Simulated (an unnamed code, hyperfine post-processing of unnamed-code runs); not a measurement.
# LiCoPO4: isotropic lines and sites in a paramagnetic 7Li spectrum

Calculated values: DFT, PBEsol+U, plane-wave PAW, default files (PAW set soft_2), collinear spin, scalar-relativistic (unnamed code), contact and point-dipole shifts scaled to 340 K with Θ = 0 K (a pure Curie law); spin-only moments, above the ordering temperature.

```xyz
28
Lattice="4.2928 0.0000 0.0000 0.0000 14.6269 0.0000 0.0000 0.0000 4.7664" Properties=species:S:1:pos:R:3 pbc="T T T"
Co    0.0000    6.4088    3.5748
Co    0.0000    8.2181    1.1916
Co    2.1464   13.7222    3.5748
Co    2.1464    0.9047    1.1916
P     0.0000   12.9976    1.1916
P     0.0000    1.6293    3.5748
P     2.1464    8.9428    3.5748
P     2.1464    5.6841    1.1916
O     1.3477    9.8022    2.5543
O     1.3477    4.8247    0.1710
O     1.0202   13.8837    1.9693
O     1.0202    0.7432    4.3525
O     1.1262    6.5703    1.9693
O     1.1262    8.0566    4.3525
O     0.7986   12.1381    0.1710
O     0.7986    2.4888    2.5543
O     3.4941   12.1381    2.2122
O     3.4941    2.4888    4.5954
O     3.1666    8.0566    2.7971
O     3.1666    6.5703    0.4139
O     3.2726   13.8837    0.4139
O     3.2726    0.7432    2.7971
O     2.9450    9.8022    4.5954
O     2.9450    4.8247    2.2122
Li    0.0000   10.9692    3.5748
Li    0.0000    3.6577    1.1916
Li    2.1464   10.9712    1.1916
Li    2.1464    3.6557    3.5748
```

7Li MAS at 7.05 T (116.7 MHz), 30 kHz, 340 K; contact and dipolar shift alone, no orbital or quadrupolar part; lines under 1.5 % of the strongest are left out. Lines of the NMR spectrum (strongest = 100):

```csv
position (ppm),intensity
-738.5,3.3
-481.3,26
-224.2,100
33.0,61
290.1,28
547.3,40
804.4,12
1061.6,4.0
```

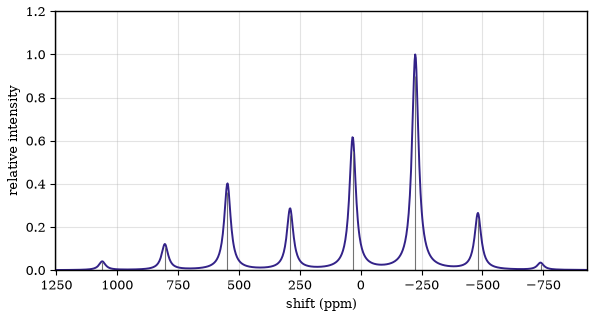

The NMR spectrum, broadened with Lorentzians of width 32 ppm; bars mark the lines.

**Question.** Which lines are isotropic ones rather than spinning sidebands, and which Li atoms give them?

Sidebands are spaced by 257 ppm (the spinning rate over the resonance of 116.7 MHz). An isotropic line need not be the tallest: it is the area-weighted centre of its own family of sidebands, and the one that stays put when the rate is changed. Isotropic shifts: 33 ppm for atom 25 and the 3 atoms equivalent to it (4 Co through links of 103 to 106° (4)), reduced anisotropy 867 ppm.

Measured cost: 2.3 min on 4 threads of Arm Neoverse V1, shared host (unnamed code, SCF and fields at the nuclei, PBEsol+U, spin-polarised, LiCoPO4, 28 atoms, k-mesh 6×2×5, cutoff 420 eV).

[Logs are printed without paths, hosts, clocks, repeated set-up lines and the standing remarks that a program may print on its own settings, such as how far it seeks lower states.]

[Hosts, paths, dates, database ids (printed as entryN), source tags and the programs' standing remarks are cut or masked in the printed files.]
